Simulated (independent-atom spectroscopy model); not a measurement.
# CdS2: what X-rays and electrons would show

Ahead of a measurement on CdS2, estimate its fluorescence spectrum, its photoelectron survey, its core-loss edges and its thin-foil X-ray spectrum.

Method: independent atoms, textbook formulas over atomic cross sections; no chemical shifts or fine structure; level and line energies, yields and scattering factors come from tables; computed with independent-atom spectroscopy model, version 2.

### 1 The sample

```
formula          : CdS2
density          : 4.572 g/cm³ (from a DFT-relaxed cell)
molar mass       : 176.53 g/mol
atoms per volume : 46.8 per nm³
```

| element | atoms (%) | mass (%) |
| --- | --- | --- |
| Cd | 33.3 | 63.7 |
| S | 66.7 | 36.3 |

### 2 X-ray fluorescence of a thick sample

Model: primary fluorescence of a thick sample under monochromatic X-rays (Sherman equation, cascade cross sections of xraylib); no secondary enhancement or detector response; lines over 1 keV and 0.3 percent, close pairs merged; depth is the 1/e depth of the way in and out.

Given to the script:

```json
{
  "elements": ["Cd", "S"],
  "counts": [1, 2],
  "density": 4.572,
  "photon_energy": 12.0,
  "incidence_angle": 45,
  "take_off_angle": 45
}
```

Units: density in g/cm³, photon_energy in keV, incidence_angle in degrees, take_off_angle in degrees.

The script writes no log. Its result record:

```text
{
  "status": "converged",
  "line_element": ["S", "S", "Cd", "Cd", "Cd", "Cd", "Cd", "Cd", "Cd", "Cd", "Cd"],
  "line_name": ["Ka1+2", "Kb1+3", "Ll", "Ln", "La1+2", "Lb1", "Lb3+4", "Lb6", "Lb2+15", "Lg1", "Lg2+3"],
  "line_energy [keV]": [2.3074, 2.464, 2.7673, 2.9568, 3.1331, 3.3165, 3.3886, 3.4299, 3.5282, 3.7177, 3.9511],
  "line_intensity [% of strongest]": [58.921, 4.2319, 2.8201, 1.0807, 100.0, 48.065, 20.303, 0.89459, 13.298, 3.5334, 2.3762],
  "line_depth [um]": [1.9028, 2.2135, 1.4505, 1.6813, 1.9197, 2.1915, 2.3046, 2.3709, 2.5329, 1.5645, 1.4529]
}
```

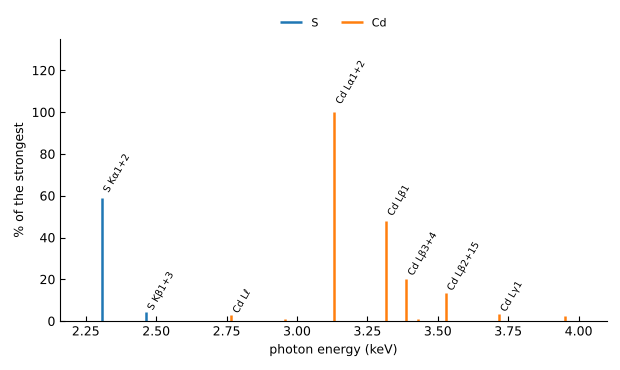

Stick spectrum (XRF); heights are relative areas.

### 3 Core-level photoelectron peaks

Model: photoelectron survey: area = atoms x Dirac-Hartree-Slater cross section x dipole angular factor (unpolarised) x TPP-2M path with the stated gap; tabulated elemental binding energies, no chemical shifts, flat transmission; full shells over 14 eV, above 150 eV kinetic energy and 1 percent.

Given to the script:

```json
{
  "elements": ["Cd", "S"],
  "counts": [1, 2],
  "density": 4.572,
  "photon_energy": 2984.3,
  "source_analyser_angle": 90,
  "valence_electrons": 24,
  "tpp_gap_parameter": 0.0
}
```

Units: density in g/cm³, photon_energy in eV, source_analyser_angle in degrees, tpp_gap_parameter in eV.

The script writes no log. Its result record:

```text
{
  "status": "converged",
  "peak_element": ["Cd", "Cd", "S", "S", "S", "Cd", "Cd", "Cd", "Cd", "Cd", "S"],
  "peak_orbital": ["4p", "4s", "2p3/2", "2p1/2", "2s", "3d5/2", "3d3/2", "3p3/2", "3p1/2", "3s", "1s"],
  "peak_binding [eV]": [63.9, 109.8, 162.5, 163.6, 230.9, 405.2, 411.9, 618.4, 652.6, 772.0, 2472.0],
  "peak_area [% of strongest]": [19.483, 7.5122, 6.9016, 3.5563, 21.539, 40.628, 28.677, 64.659, 33.602, 29.932, 100.0]
}
```

With kinetic energies (work function left out):

| peak | binding (eV) | kinetic (eV) | area (%) |
| --- | --- | --- | --- |
| Cd 4p | 63.9 | 2920.4 | 19.5 |
| Cd 4s | 109.8 | 2874.5 | 7.51 |
| S 2p3/2 | 162.5 | 2821.8 | 6.90 |
| S 2p1/2 | 163.6 | 2820.7 | 3.56 |
| S 2s | 230.9 | 2753.4 | 21.5 |
| Cd 3d5/2 | 405.2 | 2579.1 | 40.6 |
| Cd 3d3/2 | 411.9 | 2572.4 | 28.7 |
| Cd 3p3/2 | 618.4 | 2365.9 | 64.7 |
| Cd 3p1/2 | 652.6 | 2331.7 | 33.6 |
| Cd 3s | 772.0 | 2212.3 | 29.9 |
| S 1s | 2472.0 | 512.3 | 100 |

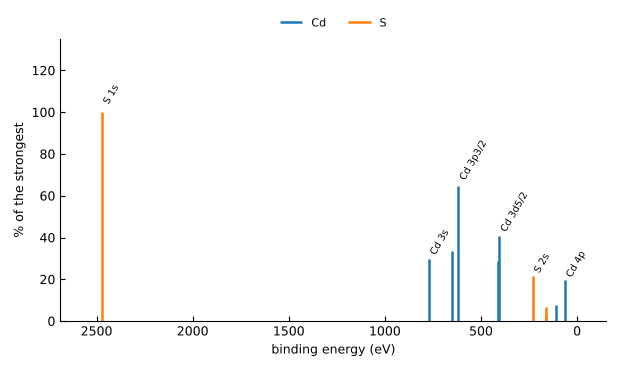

Stick spectrum (XPS); heights are relative areas.

### 4 Energy-loss signals

Model: core-loss signal of a thin specimen = atoms x partial cross section (first Born, Dirac-Hartree-Slater continuum), each subshell from its own tabulated edge; single scattering, no white lines; K, p, d and f edges from 35 to 3200 eV, the lower partner alone where a pair is split widely.

Given to the script:

```json
{
  "elements": ["Cd", "S"],
  "counts": [1, 2],
  "density": 4.572,
  "beam_energy": 100,
  "collection_angle": 10,
  "window": 200
}
```

Units: density in g/cm³, beam_energy in keV, collection_angle in mrad, window in eV.

The script writes no log. Its result record:

```text
{
  "status": "converged",
  "edge_element": ["Cd", "S", "Cd", "Cd", "S"],
  "edge_name": ["N23", "L23", "M45", "M23", "K"],
  "edge_energy [eV]": [63.9, 162.5, 405.2, 618.4, 2472.0],
  "edge_cross_section [b]": [44704.0, 69722.0, 22224.0, 2036.6, 23.653],
  "edge_signal [% of strongest]": [32.059, 100.0, 15.937, 1.4605, 0.033925]
}
```

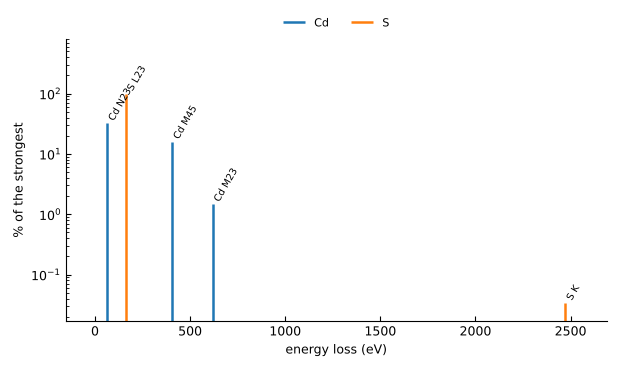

Stick spectrum (EELS); heights are relative areas.

### 5 EDX spectrum in the electron microscope

Model: thin-foil X-ray emission: photons = atoms x relativistic binary-encounter-Bethe cross section (averaged denominator) with Coster-Kronig feeding x tabulated yield and branching; no absorption or detector response; main K, L (from Ca) and M (from Gd) lines over 0.5 percent, close pairs merged.

Given to the script:

```json
{
  "elements": ["Cd", "S"],
  "counts": [1, 2],
  "density": 4.572,
  "beam_energy": 80.0,
  "range_end": 10
}
```

Units: density in g/cm³, beam_energy in keV, range_end in keV.

The script writes no log. Its result record:

```text
{
  "status": "converged",
  "line_element": ["S", "S", "Cd", "Cd", "Cd", "Cd", "Cd", "Cd", "Cd", "Cd"],
  "line_name": ["Ka1+2", "Kb1+3", "Ll", "Ln", "La1+2", "Lb1", "Lb3+4", "Lb2+15", "Lg1", "Lg2+3"],
  "line_energy [keV]": [2.3074, 2.464, 2.7673, 2.9568, 3.1331, 3.3165, 3.3886, 3.5282, 3.7177, 3.9511],
  "line_intensity [% of strongest]": [100.0, 6.174, 1.9769, 0.59771, 52.968, 20.395, 5.1343, 5.3387, 2.1002, 0.95313]
}
```

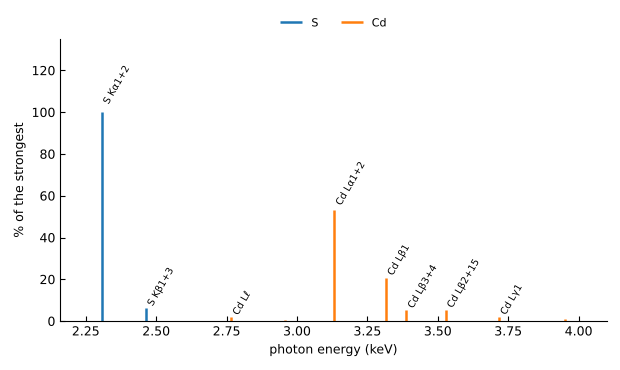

Stick spectrum (EDX), without widths or background.

### 6 Outcome

| quantity | value |
| --- | --- |
| strongest fluorescence line | Cd Lα1+2, 3.133 keV |
| depth of that line | 1.92 μm |
| strongest photoelectron peak | S 1s, 2472 eV |
| strongest loss edge | S L23, 162.5 eV |
| strongest thin-foil line | S Kα1+2, 2.307 keV |

In the fluorescence the strongest is Cd Lα1+2 at 3.133 keV; Cd gives 75 % of the summed signal with 33 % of the atoms. In the survey the strongest is S 1s at 2472 eV; Cd gives 63 % of the summed signal with 33 % of the atoms. The strongest feature of the loss spectrum is S L23 at 162.5 eV. With 67 % of the atoms, S carries 67 % of the listed signal. In the thin-foil spectrum the strongest is S Kα1+2 at 2.307 keV; S gives 54 % of the summed signal with 67 % of the atoms. Independent atoms give no chemical shifts, near-edge structure or detector effects.
